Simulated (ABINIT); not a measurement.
## Optical-spectrum calculation of TiC (part 1 of 2)

- system: TiC (2 atoms in the cell)
- method: Kohn-Sham DFT of a periodic cell, PBE, PseudoDojo NC SR PBE v0.4.1 standard, no spin polarisation (ABINIT 10.8.3)

The structure derives from a Materials Project entry.

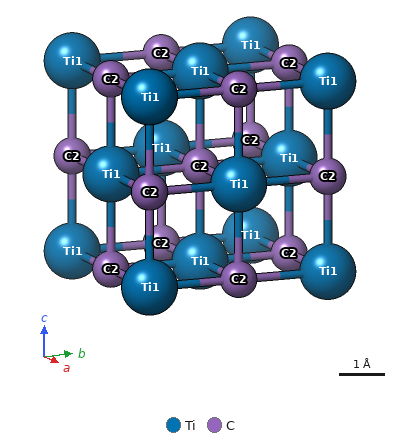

**Figure 1.** The input geometry (ball-and-stick view of the cell 4 times as large as that of the calculation, set on its symmetry axes, seen slightly off an axis; atoms are numbered from 1 in the order of the input). An atom can appear more than once, as a periodic image. Near neighbours in the periodic cell (some may lie outside the picture): Ti has 6 C at 2.17 Å; C has 6 Ti at 2.17 Å.

**Summary**

| quantity | value |
| --- | --- |
| outcome | converged |
| space group (tolerance 0.01 Å) | Fm-3m (225) |
| electrons treated | 16 |
| free energy | −1780.7230 eV |
| Fermi energy | 10.946 eV |
| pressure | −0.86 GPa |
| largest force (length of the vector) | under 0.001 eV/Å |
| hardware | 1 thread of Intel Xeon @ 2.50GHz (Skylake/Cascade Lake), 32 GiB of memory available, shared host |

**Remarks**

Points of doubt noted for this run: cutoff too low for stress; no intraband term.

**Input**
```
# Datasets
ndtset 3

# Pseudopotentials
pp_dirpath "./"
pseudos "Ti.upf, C.upf"

# Structure
acell 5.7878323139 5.7878323139 5.7878323139
rprim
     0.0000000000     0.7071067812     0.7071067812
     0.7071067812     0.0000000000     0.7071067812
     0.7071067812     0.7071067812     0.0000000000
ntypat 2
znucl 22 6
natom 2
typat 1 2
xred
            0.0            0.0            0.0
            1/2            1/2            1/2

# Plane-wave basis
ecut 952.398519 eV

# k points
ngkpt 8 8 8
nshiftk 4
shiftk
     0.5000000000     0.5000000000     0.5000000000
     0.5000000000     0.0000000000     0.0000000000
     0.0000000000     0.5000000000     0.0000000000
     0.0000000000     0.0000000000     0.5000000000
istwfk *1

# Exchange and correlation
ixc 11

# Bands and occupations
occopt 3
tsmear 0.00183747

# SCF cycle
nstep 80

# Output
iomode 3
prteig 0
prtebands 0

# Dataset 1: ground state
nband1 12
tolvrs1 1.0e-12
prtden1 1
prtwf1 0
kptopt1 1

# Dataset 2: empty bands at fixed density
iscf2 -3
getden2 1
nband2 24
nbdbuf2 4
tolwfr2 1.0e-12
nstep2 120
prtden2 0
kptopt2 1

# Dataset 3: wave functions and velocity matrix elements in the full zone
optdriver3 8
wfk_task3 "wfk_optics_fullbz"
getwfk3 2
nband3 20
kptopt3 1
prtevk3 1
inclvkb3 2
```

**File optic.abi**
```
&FILES
 ddkfile_1 = 'runo_DS3_1_EVK.nc',
 ddkfile_2 = 'runo_DS3_2_EVK.nc',
 ddkfile_3 = 'runo_DS3_3_EVK.nc',
 wfkfile = 'runo_DS3_WFK.nc'
/
&PARAMETERS
 broadening = 0.007350,
 domega = 0.002,
 maxomega = 0.8,
 scissor = 0.000000,
 tolerance = 0.002
/
&COMPUTATIONS
 num_lin_comp = 1,
 lin_comp = 11,
 num_nonlin_comp = 0
/
```

Command:
```bash
abinit run.abi > log 2>&1
optic optic.abi > optic.log 2>&1
```

**Log**
```
.Version 10.8.3 of ABINIT
 DATASET    1 : space group Fm -3 m (#225); Bravais cF (face-center cubic)
================================================================================
 Values of the parameters that define the memory need for DATASET  1.
     intxc =       0    ionmov =       0      iscf =       7    lmnmax =       6
     lnmax =       6     mgfft =      32  mpssoang =       3    mqgrid =    3001
     natom =       2  nloc_mem =       1    nspden =       1   nspinor =       1
    nsppol =       1      nsym =      48    n1xccc =    2501    ntypat =       2
    occopt =       3   xclevel =       2
       mpw =        1375          nfft =       32768          nkpt =          60
================================================================================
================================================================================

 DATASET    2 : space group Fm -3 m (#225); Bravais cF (face-center cubic)
================================================================================
 Values of the parameters that define the memory need for DATASET  2.
     intxc =       0    ionmov =       0      iscf =      -3    lmnmax =       6
     lnmax =       6     mgfft =      32  mpssoang =       3    mqgrid =    3001
     natom =       2  nloc_mem =       1    nspden =       1   nspinor =       1
    nsppol =       1      nsym =      48    n1xccc =    2501    ntypat =       2
    occopt =       3   xclevel =       2
       mpw =        1375          nfft =       32768          nkpt =          60
================================================================================
================================================================================

 DATASET    3 : space group Fm -3 m (#225); Bravais cF (face-center cubic)
================================================================================
 Values of the parameters that define the memory need for DATASET  3.
     intxc =       0    ionmov =       0      iscf =       7    lmnmax =       6
     lnmax =       6     mgfft =      32  mpssoang =       3    mqgrid =    3001
     natom =       2  nloc_mem =       1    nspden =       1   nspinor =       1
    nsppol =       1      nsym =      48    n1xccc =    2501    ntypat =       2
    occopt =       3   xclevel =       2
       mpw =        1375          nfft =       32768          nkpt =          60
================================================================================
================================================================================

--------------------------------------------------------------------------------
------------- Echo of variables that govern the present computation ------------
--------------------------------------------------------------------------------
 -outvars: echo values of preprocessed input variables --------
            acell      5.7878323139E+00  5.7878323139E+00  5.7878323139E+00 Bohr
              amu      4.78800000E+01  1.20110000E+01
             ecut      3.50000000E+01 Hartree
           getden1          0
           getden2          1
           getden3          0
           getwfk1          0
           getwfk2          0
           getwfk3          2
             iscf1          7
             iscf2         -3
             iscf3          7
              ixc          11
           jdtset        1    2    3
                       outvar_i_n : Printing only first  50 k-points.
         kptrlatt        8   -8    8     -8    8    8     -8   -8    8
          kptrlen      6.54818476E+01
            natom           2
            nband1         12
            nband2         24
            nband3         20
           nbdbuf1          0
           nbdbuf2          4
           nbdbuf3          0
           ndtset           3
            ngfft          32      32      32
             nkpt          60
            nstep1         80
            nstep2        120
            nstep3         80
             nsym          48
           ntypat           2
                       prtocc : prtvol=0, do not print more k-points.
                       prtocc : prtvol=0, do not print more k-points.
                       prtocc : prtvol=0, do not print more k-points.
           occopt           3
        optdriver1          0
        optdriver2          0
        optdriver3          8
           prtden1          1
           prtden2          0
           prtden3          1
        prtebands           0
           prteig           0
           prtevk1          0
           prtevk2          0
           prtevk3          1
            prtwf1          0
            prtwf2          1
            prtwf3          1
            rprim      0.0000000000E+00  7.0710678120E-01  7.0710678120E-01
                       7.0710678120E-01  0.0000000000E+00  7.0710678120E-01
                       7.0710678120E-01  7.0710678120E-01  0.0000000000E+00
           shiftk      5.00000000E-01  5.00000000E-01  5.00000000E-01
          spgroup         225
           tolvrs1     1.00000000E-12
           tolvrs2     0.00000000E+00
           tolvrs3     0.00000000E+00
           tolwfr1     0.00000000E+00
           tolwfr2     1.00000000E-12
           tolwfr3     0.00000000E+00
           tsmear      1.83747000E-03 Hartree
            typat      1  2
         wfk_task1          0
         wfk_task2          0
         wfk_task3          7
                       outvars : Printing only first  50 k-points.
           xangst      0.0000000000E+00  0.0000000000E+00  0.0000000000E+00
                       2.1657188423E+00  2.1657188423E+00  2.1657188423E+00
            xcart      0.0000000000E+00  0.0000000000E+00  0.0000000000E+00
                       4.0926154776E+00  4.0926154776E+00  4.0926154776E+00
             xred      0.0000000000E+00  0.0000000000E+00  0.0000000000E+00
                       5.0000000000E-01  5.0000000000E-01  5.0000000000E-01
            znucl       22.00000    6.00000

================================================================================

 chkinp: Checking input parameters for consistency, jdtset=   1.

 chkinp: Checking input parameters for consistency, jdtset=   2.

 chkinp: Checking input parameters for consistency, jdtset=   3.

================================================================================
== DATASET  1 ==================================================================

--- !DatasetInfo
iteration_state: {dtset: 1, }
dimensions: {natom: 2, nkpt: 60, mband: 12, nsppol: 1, nspinor: 1, nspden: 1, mpw: 1375, }
cutoff_energies: {ecut:  35.0, pawecutdg:  -1.0, }
electrons: {nelect:   1.60000000E+01, charge:   0.00000000E+00, occopt:   3.00000000E+00, tsmear:   1.83747000E-03, }
meta: {optdriver: 0, ionmov: 0, optcell: 0, iscf: 7, paral_kgb: 0, }
...

 Exchange-correlation functional for the present dataset will be:
  GGA: Perdew-Burke-Ernzerhof functional - ixc=11
  J.P.Perdew, K.Burke, M.Ernzerhof, PRL 77, 3865 (1996)

 Real(R)+Recip(G) space primitive vectors, cartesian coordinates (Bohr,Bohr^-1):
 R(1)=  0.0000000  4.0926155  4.0926155  G(1)= -0.1221713  0.1221713  0.1221713
 R(2)=  4.0926155  0.0000000  4.0926155  G(2)=  0.1221713 -0.1221713  0.1221713
 R(3)=  4.0926155  4.0926155  0.0000000  G(3)=  0.1221713  0.1221713 -0.1221713
 Unit cell volume ucvol=  1.3709854E+02 bohr^3
 Angles (23,13,12)=  6.00000000E+01  6.00000000E+01  6.00000000E+01 degrees

 getcut: wavevector=  0.0000  0.0000  0.0000  ngfft=  32  32  32
         ecut(hartree)=     35.000   => boxcut(ratio)=   2.07604

--- Pseudopotential description ------------------------------------------------
- pspini: atom type   1  psp file is ./Ti.upf
  22.00000  12.00000  171031                  znucl, zion, pspdat
12 -101130 2 -1 1586                          pspcod,pspxc,lmax,lloc,mmax
     nproj     2     2     2

- pspini: atom type   2  psp file is ./C.upf
   6.00000   4.00000  171031                  znucl, zion, pspdat
12 -101130 1 -1 1248                          pspcod,pspxc,lmax,lloc,mmax
     nproj     2     2     0

   3.03918597E+02                                ecore*ucvol(ha*bohr**3)
--------------------------------------------------------------------------------

================================================================================

--- !BeginCycle
iteration_state: {dtset: 1, }
solver: {iscf: 7, nstep: 80, nline: 4, wfoptalg: 0, }
tolerances: {tolvrs: 1.00E-12, }
...

     iter   Etot(hartree)      deltaE(h)  residm     vres2
 ETOT  1  -65.107307803998    -6.511E+01 2.211E-01 1.123E+03
 ETOT  2  -64.034632081307     1.073E+00 6.993E-02 5.081E+03
 ETOT  3  -65.436141090036    -1.402E+00 3.307E-02 1.109E+01
 ETOT  4  -65.439286023267    -3.145E-03 6.082E-02 3.922E+00
 ETOT  5  -65.440234444373    -9.484E-04 6.024E-03 4.845E-01
 ETOT  6  -65.440358336533    -1.239E-04 1.664E-02 1.504E-02
 ETOT  7  -65.440362524193    -4.188E-06 2.656E-03 1.479E-04
 ETOT  8  -65.440362604115    -7.992E-08 4.601E-03 1.864E-05
 ETOT  9  -65.440362611709    -7.594E-09 6.342E-04 7.248E-07
 ETOT 10  -65.440362612164    -4.552E-10 9.606E-04 4.659E-08
 ETOT 11  -65.440362612211    -4.715E-11 3.842E-04 1.349E-09
 ETOT 12  -65.440362612217    -6.295E-12 2.535E-04 2.147E-11
 ETOT 13  -65.440362612219    -2.032E-12 3.127E-04 3.173E-12
 ETOT 14  -65.440362612218     1.762E-12 1.256E-04 9.209E-13

 At SCF step   14       vres2   =  9.21E-13 < tolvrs=  1.00E-12 =>converged.

 Cartesian components of stress tensor (hartree/bohr^3)
  sigma(1 1)=  2.91482351E-05  sigma(3 2)=  0.00000000E+00
  sigma(2 2)=  2.91482351E-05  sigma(3 1)=  0.00000000E+00
  sigma(3 3)=  2.91482351E-05  sigma(2 1)=  0.00000000E+00
```
